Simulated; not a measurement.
# Sc_Mg in MgSc2S4 (Fd-3m): charge-transition levels and formation energies

Charge states of Sc_Mg in MgSc2S4 (Fd-3m), set against the band edges. Model: a cell of 56 host atoms with 1 Mg taken out and 1 Sc put in.

Program: an electronic-structure code. Level of theory: place-levels on PBEsol runs: charge-transition levels and formation energies with image-charge correction and potential alignment at the atomic sites. Results are calculated unless marked as measured.

## (1) The structure

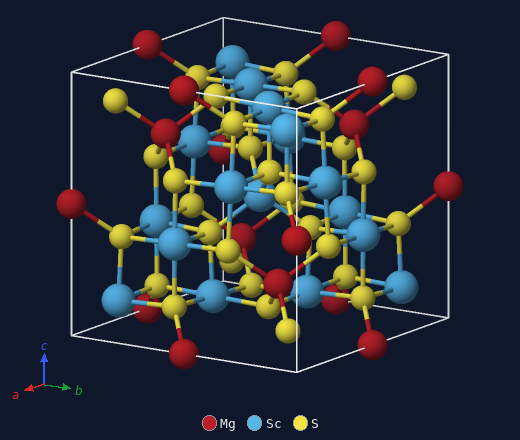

Start, viewed from a free direction; magnesium red, scandium blue, sulfur yellow. Some periodic images of atoms are drawn too.

The cell holds 56 atoms: 7 Mg, 17 Sc and 32 S. Cell: a = 10.581 Å, b = 10.581 Å, c = 10.581 Å, α = 90.0°, β = 90.0°, γ = 90.0°. It derives from MgSc2S4 (space group Fd-3m). Nearest the centre at fractional (0.250, 0.750, 0.750): Sc6 at 0.00 Å, S26 at 2.44 Å, S42 at 2.44 Å, S38 at 2.44 Å, S54 at 2.44 Å, Sc24 at 4.39 Å, Sc13 at 4.39 Å, Sc12 at 4.39 Å.

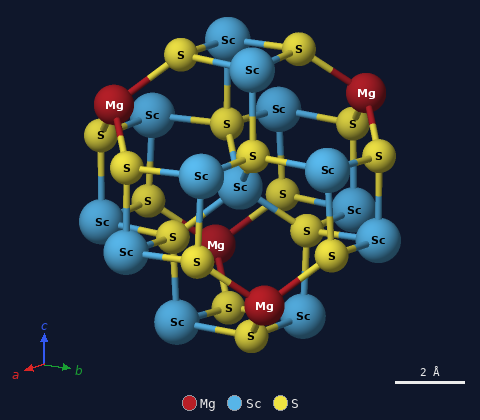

The atoms within 5 Å of the centre.

The host's dielectric constants go in as inputs: 6.61 for the electrons alone, 15.67 with the ions, from a response run on this crystal (DFPT, PBEsol) at that run's own cell.

The cell's shortest repeat is 10.6 Å.

## (2) The runs of each charge state

Levels follow from differences of total energies between charge states, each relaxed by itself.

Random displacements of about 0.05 Å break the site symmetry at the start, so that the relaxation can reach a distorted minimum if there is one. Forces are taken at one point at (¼, ¼, ¼). The cell holds 1 electron fewer than the neutral one, with a uniform background that keeps it neutral on the whole.

The sampling was tested on the host first: at the k-points planned (1x1x1 shifted 0.25 0.25 0.25) its energy lies 0.000 eV an atom from the dense-mesh value, under the bound of 0.02 eV set for this test; that bounds the host's error, not the defect's.

One state's input; the others differ in charge, spin, start and seed, and in occupations where the table says so.

File qp1.relax/input.yaml:

```yaml
crystal:
  lattice:
    - [10.58071308, 0.0, 0.0]
    - [0.0, 10.58071308, 0.0]
    - [0.0, 0.0, 10.58071308]
  atoms:
    - { symbol: Mg, position: [0.0, 0.0, 0.0] }
    - { symbol: Mg, position: [0.0, 0.5, 0.5] }
[... 3 atom lines left out ...]
    - { symbol: Sc, position: [0.25, 0.75, 0.75] }
[... 2 atom lines left out ...]
    - { symbol: Sc, position: [0.125, 0.125, 0.625] }
    - { symbol: Sc, position: [0.125, 0.625, 0.125] }
[... 1 atom line left out ...]
    - { symbol: Sc, position: [0.625, 0.625, 0.625] }
    - { symbol: Sc, position: [0.375, 0.375, 0.625] }
    - { symbol: Sc, position: [0.375, 0.875, 0.125] }
[... 1 atom line left out ...]
    - { symbol: Sc, position: [0.875, 0.875, 0.625] }
    - { symbol: Sc, position: [0.375, 0.125, 0.875] }
    - { symbol: Sc, position: [0.375, 0.625, 0.375] }
[... 1 atom line left out ...]
    - { symbol: Sc, position: [0.875, 0.625, 0.875] }
    - { symbol: Sc, position: [0.125, 0.375, 0.875] }
    - { symbol: Sc, position: [0.125, 0.875, 0.375] }
[... 1 atom line left out ...]
    - { symbol: Sc, position: [0.625, 0.875, 0.875] }
[... 1 atom line left out ...]
    - { symbol: S, position: [0.38308278, 0.61691722, 0.61691722] }
[... 11 atom lines left out ...]
    - { symbol: S, position: [0.11691722, 0.61691722, 0.88308278] }
[... 3 atom lines left out ...]
    - { symbol: S, position: [0.38308278, 0.88308278, 0.88308278] }
[... 2 atom lines left out ...]
    - { symbol: S, position: [0.13308278, 0.36691722, 0.63308278] }
[... 4 atom lines left out ...]
    - { symbol: S, position: [0.13308278, 0.63308278, 0.36691722] }
[... 1 atom line left out ...]
    - { symbol: S, position: [0.63308278, 0.63308278, 0.86691722] }
[... 1 atom line left out ...]
    - { symbol: S, position: [0.11691722, 0.88308278, 0.61691722] }
[... 1 atom line left out ...]
    - { symbol: S, position: [0.61691722, 0.88308278, 0.11691722] }
  host:
    repeats: [1, 1, 1]
    atoms:
      - { symbol: Mg, position: [0.0, 0.0, 0.0] }
      - { symbol: Mg, position: [0.0, 0.5, 0.5] }
      # ... 54 more atoms of the perfect host
total_charge: 1
basis:
  ecutwfc: 420
  xc_grid: 2
hamiltonian:
  xc: pbesol
kpoints:
  mp_grid: { grid: [1, 1, 1], shift: [0.25, 0.25, 0.25] }
scf:
  occupations: { method: fixed }
  max_iter: 60
output:
  forces: true
  charged_corrections:
    epsilon: 6.61
    static_epsilon: 15.67
    defect_position: [0.25, 0.75, 0.75]
relax:
  f_tol: 0.02
  max_steps: 80
  random_displacement: { amplitude: 0.05, seed: 1593 }
checkpoint:
  write: "../qp1.relax.run"
  compress: false
  write_wavefunctions: true
  write_every: 100000
```

Command:

```console
> dft run input.yaml --threads 4 --pin off --max-ram 7536MiB --backend cpu --events-out ev --progress --plain --runs-dir out
```

The relaxed structure is kept and the sampling changed to a 2×2×2 shifted mesh.

The run of this state that the levels use, under PBEsol:

File qp1.point/input.yaml:

```yaml
crystal:
  checkpoint: "../qp1.relax.run"
  host: checkpoint
total_charge: 1
basis:
  ecutwfc: 420
  xc_grid: 2
hamiltonian:
  xc: pbesol
kpoints:
  mp_grid: { grid: [2, 2, 2], shift: [0.5, 0.5, 0.5] }
scf:
  occupations: { method: fermi_dirac, width: 0.01 }
  max_iter: 60
output:
  forces: true
  eigenvalues: true
  charged_corrections:
    epsilon: 6.61
    static_epsilon: 15.67
    defect_position: [0.25, 0.75, 0.75]
  eigenstates: { localisation: true }
  populations: true
  band_densities: [{ bands: [v1, v1] }, { bands: [c1, c1] }]
  write_density: true
  write_potential: true
  volumetric_format: npy
checkpoint:
  read: "../qp1.relax.run"
  write: "../qp1.point.run"
  compress: false
  write_wavefunctions: false
  write_every: 100000
```

Relaxations under PBEsol at one point at (¼, ¼, ¼); times on 4 threads of Arm Neoverse V2, shared host:

```tsv
charge	moment (μB)	occupations	outcome	steps	largest displacement against the far atoms (Å)	time
0	1	fixed	converged	5	0.05	2.2 min
+1	0	fixed	converged	5	0.04	58 s
```

Single points under PBEsol at a 2×2×2 shifted mesh; times on 4 threads of Arm Neoverse V2, shared host:

```tsv
charge	moment (μB)	occupations	outcome	time
0	1	fermi-dirac	converged	3.4 min
+1	0	fermi-dirac	converged	87 s
```

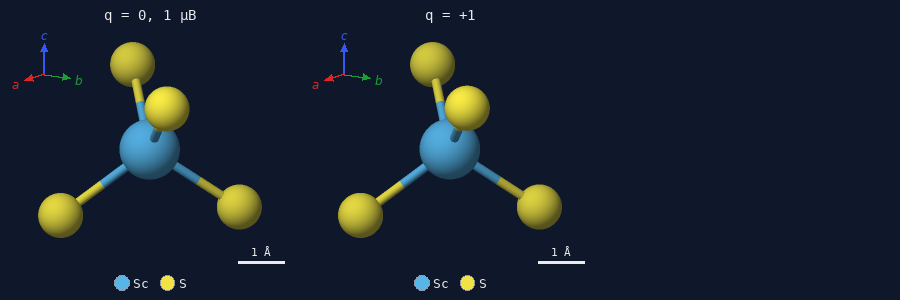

The structures near the centre after relaxation with PBEsol, by charge.

Distances (Å) from Sc6 to the nearest atoms after relaxation with PBEsol:

```tsv
charge	moment (μB)	1.	2.	3.	4.	5.	6.
0	1	S 2.43	S 2.43	S 2.43	S 2.43	S 4.37	S 4.37
+1	0	S 2.43	S 2.43	S 2.43	S 2.43	S 4.39	S 4.39
```

## (3) Levels against the band edges, PBEsol

A charged cell interacts with its images and the background, and its potential has another zero than the host's. place-levels removes the first by a point-charge model, screened by the static dielectric constant since the ions have relaxed around the charge, and the second by comparing potentials at atoms far from the defect.

The host is a run of the defect-free crystal in the same cutoffs, grids and k-points, so that basis and sampling errors cancel in part in the differences. Its band edges come from a run of the primitive cell that searches the zone for them. Chemical potentials are energies per atom of Mg (hcp) and Sc (hcp), run with the same functional and cutoff.

File levels.point.yaml:

```yaml
host:
  run: host.point.run
  levels_from: { run: edges.point.run }
states: [q0_M1.point.run, qp1.point.run]
geometry_from:
  q0_M1.point.run: q0_M1.relax.run
  qp1.point.run: qp1.relax.run
  host.point.run: host.relax.run
chemical_potentials:
  Mg:
    energy: -1912.053531
    dataset: "<sha256 of the dataset>"
  Sc:
    energy: -2111.368618
    dataset: <sha256 of the dataset>
epsilon: 6.61
static_epsilon: 15.67
vertical:
  - { from: qp1.point.run, to: qp1.point_neutral.run }
```

Command:

```console
> dft place-levels levels.point.yaml -- --threads 4 --pin off --max-ram 7536MiB
```

Numbers of over 12 decimals in the logs are rounded to 6 here.

The log of the run:

```text
[... repeated set-up lines and file paths are left out, and long positions are rounded to six places ...]
(+1/0) 1.472 eV above the valence edge (+1.738 eV without the band-filling correction), in the conduction band
formation energy of charge +1: -1.968 eV with the Fermi level at the valence edge
formation energy of charge 0: -0.495 eV with the Fermi level at the valence edge
vertical +1 to 0: no energy, since no alignment is typed
  the change from vertical[0].from (qp1.point.run) to vertical[0].to (qp1.point_neutral.run): by its potential at epsilon 6.61 it stands at 0.258 0.757 0.756, with an rms radius of about 7.4 Å (4.3 4.3 4.3 Å across the planes of the cell's vectors); [...]
  edges by pbesol of host.levels_from (edges.point.run), its mesh sampled to repeats of 37.41 Å (the valence edge +0.133 eV and the conduction edge -0.382 eV from those of the host's own run), gap 1.464 eV; the host is sampled to repeats of 29.93 Å
  the defect's cells are sampled to repeats of 29.93 Å, like sampling
  charge +1: -77704.3401 eV with its correction of +0.216 eV, at epsilon 15.67, aligned at sites: +0.0928 eV, mean over 23 atomic sites at or beyond 5.29 Å from the defect at [0.2500, 0.7500, 0.7500], with +0.000000 for the charge's moments and without [...]
  charge 0: +0.000 eV for its dipole among its images, +0.001 omitted
  states[0] (q0_M1.point.run): levels filled in part (TS 0.005 eV): its energy is of no whole electron's
  of states[1] (qp1.point.run): it parts from the run at its places by a charge that spreads by about 4.3 Å along one vector (1.8 Å or more is wide), by its potential at epsilon 6.61, taken for that of held ions (one typed too small widens it), where the cell [...]
  of states[0] (q0_M1.point.run): a band-filling correction moves a carrier to the host's band edge, which changes its energy by -0.266 eV
  of vertical[0].from (qp1.point.run): it parts from the run at its places by a charge that spreads by about 4.3 Å along one vector (1.8 Å or more is wide), by its potential at epsilon 6.61, taken for that of held ions (one typed too small widens it), where [...]
  vertical[0].to (qp1.point_neutral.run): levels filled in part (TS 0.005 eV): its energy is of no whole electron's
```

Run time: 0.2 s. Hardware: 4 threads of Arm Neoverse V2, shared host.

Under PBEsol the gap is 1.46 eV, (+1/0) 1.47 (outside the gap) (with band filling) eV.

Levels between the charges placed, in eV above the valence top:

```tsv
	gap (eV)	(+1/0)
PBEsol	1.46	1.47
```

Corrections by state:

```tsv
charge	moment (μB)	image terms and alignment (eV)	band filling (eV)	ε used	over the lowest of its charge, as the program ranks them, band filling apart (eV)
+1	0.0	0.216	-	15.67	0.000
0	1.0	0.000	-0.266	-	0.000
```

The charged structures listed were also run neutral, and place-levels reads from each pair, by the potential or the spins, how wide the charge is by which they differ; that can be the carrier of either run.

```tsv
charge	rms radius (Å)	spread where it is widest against the cell (Å)	wide from (Å)	reading
+1	7.4	4.26	1.83	wide
```

The neutral runs of these pairs need not share the spin of the lowest neutral state, and very wide values only mean spread over the cell.

From the program's caveats on the states, each cut to its opening words:

- charge +1: it parts from the run at its places by a charge that spreads by about 4.3 Å along one vector (1.8 Å or more is wide), by its potential at epsilon 6.61, taken [...]
- charge 0 (1 μB): a band-filling correction moves a carrier to the host's band edge, which changes its energy by -0.266 eV

Chemical potentials of the elements' reference phases, run alike. Formation energies (elemental references), with the Fermi level at the valence top and at the conduction bottom (gap 1.46 eV):

```tsv
charge	at valence top (eV)	at conduction bottom (eV)	correction included (eV)
+1	-1.97	-0.50	0.22
0	-0.50	-0.50	-0.27
```

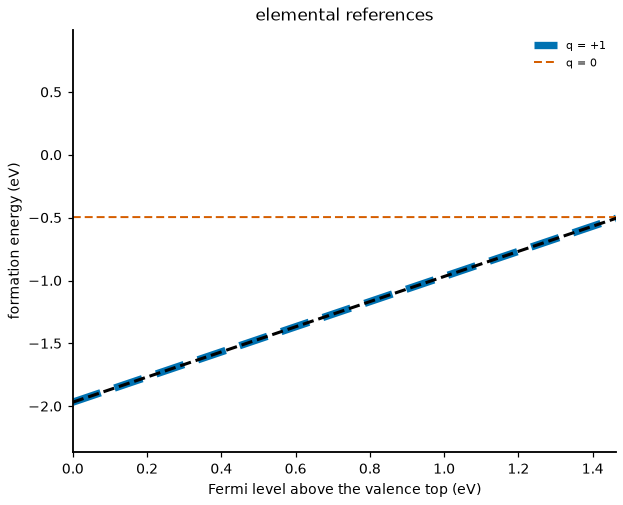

Formation energy against Fermi level; the thick line follows the lowest charge state.

Charge transition levels, in eV, zero at the valence-band top of the host:

```tsv
	conduction bottom	valence top
Sc_Mg	1.46	0.00
```

```tsv
	level	energy (eV)
Sc_Mg	(+1/0)	1.47
```

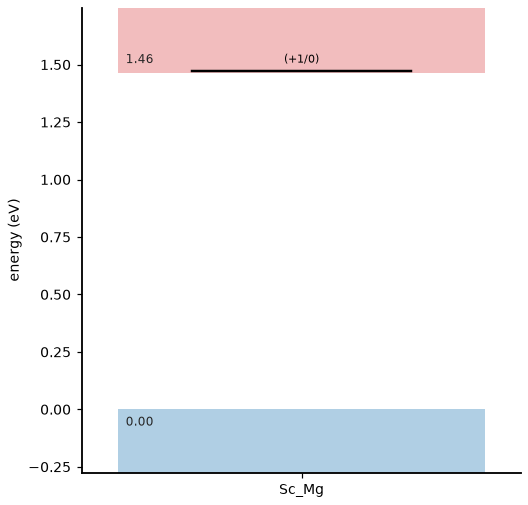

Charge transition levels. Shaded: valence and conduction bands.

## (4) Effect of the sampling

The relaxations' own energies give the levels at their sampling, for comparison.

File levels.relax_mesh.yaml:

```yaml
host:
  run: host.relax.run
  levels_from: { run: edges.relax.run }
states: [q0_M1.relax.run, qp1.relax.run]
chemical_potentials:
  Mg:
    energy: -1912.053531
    dataset: "<sha256 of the dataset>"
  Sc:
    energy: -2111.368618
    dataset: <sha256 of the dataset>
```

Command:

```console
> dft place-levels levels.relax_mesh.yaml -- --threads 4 --pin off --max-ram 7536MiB
```

The log of the run:

```text
[...]
formation energy of charge +1: -1.969 eV with the Fermi level at the valence edge
formation energy of charge 0: -0.496 eV with the Fermi level at the valence edge
  edges by pbesol of host.levels_from (edges.relax.run), its mesh sampled to repeats of 37.41 Å (the valence edge +0.132 eV and the conduction edge -0.382 eV from those of the host's own run), gap 1.464 eV; the host is sampled to repeats of 14.96 Å
[... the lines on each state left out ...]
```

Run time: 0.09 s. Hardware: 4 threads.

Levels between neighbouring charges, in eV above the valence top:

```tsv
	gap (eV)	(+1/0)
one point at (¼, ¼, ¼)	1.46	1.47
a 2×2×2 shifted mesh	1.46	1.47
```

Going from one point at (¼, ¼, ¼) to a 2×2×2 shifted mesh moves formation energies against the elements by up to 0.00 eV; band-filling terms, which differ between samplings, are in these energies.

## (5) Levels against the band edges, LDA

LDA on the same structure is run to see how far the result rests on the functional, though not on the errors that semilocal functionals share; the sampling changes too, to one point at (¼, ¼, ¼), so differences hold both changes.

qp1.lda/input.yaml, as its differences from qp1.point/input.yaml of step 2:

```diff
@@ -8,5 +8,5 @@
 hamiltonian:
-  xc: pbesol
+  xc: lda
 kpoints:
-  mp_grid: { grid: [2, 2, 2], shift: [0.5, 0.5, 0.5] }
+  mp_grid: { grid: [1, 1, 1], shift: [0.25, 0.25, 0.25] }
 scf:
@@ -28,4 +28,3 @@
 checkpoint:
-  read: "../qp1.relax.run"
-  write: "../qp1.point.run"
+  write: "../qp1.lda.run"
   compress: false
```

Elapsed: 23 s, on 4 threads; peak memory 2 GiB.

File levels.lda.yaml:

```yaml
host:
  run: host.lda.run
  levels_from: { run: edges.lda.run }
states: [q0_M1.lda.run, qp1.lda.run]
geometry_from:
  q0_M1.lda.run: q0_M1.relax.run
  qp1.lda.run: qp1.relax.run
  host.lda.run: host.relax.run
chemical_potentials:
  Mg:
    energy: -1901.605549
    dataset: "<sha256 of the dataset>"
  Sc:
    energy: -2089.014306
    dataset: <sha256 of the dataset>
```

Command:

```console
> dft place-levels levels.lda.yaml -- --threads 4 --pin off --max-ram 7536MiB
```

The log of the run:

```text
[...]
formation energy of charge +1: -1.939 eV with the Fermi level at the valence edge
formation energy of charge 0: -0.564 eV with the Fermi level at the valence edge
  edges by lda of host.levels_from (edges.lda.run), its mesh sampled to repeats of 37.41 Å (the valence edge +0.135 eV and the conduction edge -0.388 eV from those of the host's own run), gap 1.364 eV; the host is sampled to repeats of 14.96 Å
[... the lines on each state left out ...]
```

Elapsed: 0.14 s, on 4 threads.

Under LDA the gap is 1.36 eV, (+1/0) 1.37 (outside the gap) (with band filling) eV.

## (6) A changed set-up

In this try the input is made faulty on purpose, to show what that does.

A choice is tested by changing it alone.

levels.try0.yaml is levels.point.yaml with these lines changed:

```diff
-epsilon: 6.61
-static_epsilon: 15.67
+epsilon: 1.0001
+static_epsilon: 1.0001
```

Command:

```console
> dft place-levels levels.try0.yaml -- --threads 4 --pin off --max-ram 7536MiB
```

The log of the run:

```text
(+1/0) 0.644 eV above the valence edge, 0.819 eV under the conduction edge
formation energy of charge +1: -0.874 eV with the Fermi level at the valence edge
formation energy of charge 0: -0.230 eV with the Fermi level at the valence edge
vertical +1 to 0: no energy, since no alignment is typed
[...]
[... the lines on each state left out ...]
```

Run time: 0.19 s. Hardware: 4 threads of Arm Neoverse V2, shared host.

The change: no screening of the image charge.

Levels in eV above the valence top; the changed ones are not the defect's:

```tsv
	gap (eV)	(+1/0)
changed	1.46	0.64
as set up	1.46	1.47
```

The largest shift is 0.83 eV, band-filling terms included.

## (7) Cost and result

Levels between neighbouring charges, in eV above each run's own valence top:

```tsv
	gap (eV)	(+1/0)	CPU time a state at this stage (restarts are quicker than cold starts)
PBEsol, 2×2×2 shifted mesh	1.46	1.47	9.2 min
LDA on PBEsol structures, (¼, ¼, ¼)	1.36	1.37	2.8 min
```

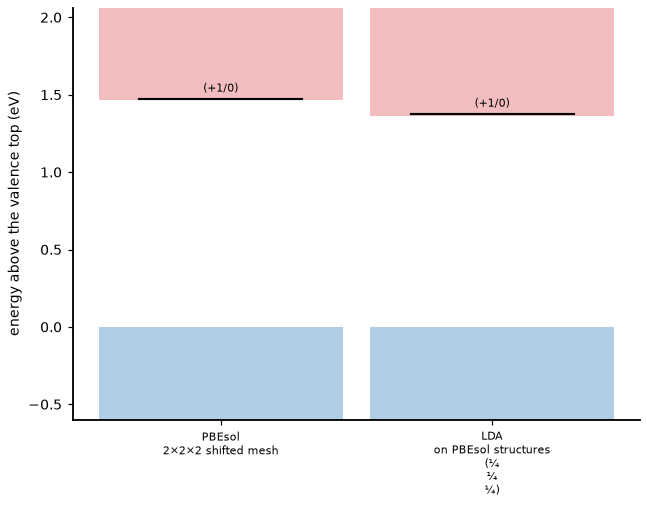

Levels between stable charges at each rung, each against its own band edges (shaded).

## (8) Summary of results

```
gap of the host                                                             : 1.46 eV (PBEsol)
level (plus 1/0)                                                            : 1.47 eV above the valence top, past the conduction bottom (1.74 eV above the valence top without the band-filling term)
lowest of the charges placed, just above the valence top (0.02 eV)          : +1
lowest of the charges placed, just below the conduction bottom (0.02 eV)    : +1
lowest formation energy at mid-gap of the charges run, elemental references : -1.24 eV
```

In words: Of the charges placed (0 and +1), +1 is the lowest from 0.02 eV above the valence top to 0.02 eV below the conduction bottom, a gap of 1.46 eV. Charges above +1 and below 0 were not placed, so these runs say nothing of levels that involve them. States placed: +1 at 0 μB; 0 at 1 μB. Other spin states or structures, where not listed, weren't placed. The program finds carriers beyond a band edge of the host and adds a band-filling term at charge 0 (-0.27 eV); steps to such a charge show no bound level, and a defect level inside a band would be read the same way. The lowest formation energy (elemental references) is negative across the gap, so the defect would form by itself: these chemical potentials lie beyond what competing compounds allow, or the host is unstable against it. Going from one point at (¼, ¼, ¼) to a 2×2×2 shifted mesh moves formation energies against the elements by up to 0.00 eV; band-filling terms, which differ between samplings, are in these energies. What this leaves open: PBEsol makes the gap too small and tends to spread out bound carriers.

[Logs are printed without paths, hosts, clocks, repeated set-up lines and the standing remarks that a program may print on its own settings, such as how far it seeks lower states.]

[Hosts, paths, dates, database ids (printed as entryN), source tags and the programs' standing remarks are cut or masked in the printed files.]

[Where a table of states has a column of steps, it counts the stored structures, which are thinned; the runs took as many ionic steps or more.]

[A defect's name tells the site on which it was built; relaxed atoms can leave that site.]

[For some hosts the program warned that the k-mesh of the response run may be too coarse for force constants and the static dielectric constant; such warnings are not shown here.]
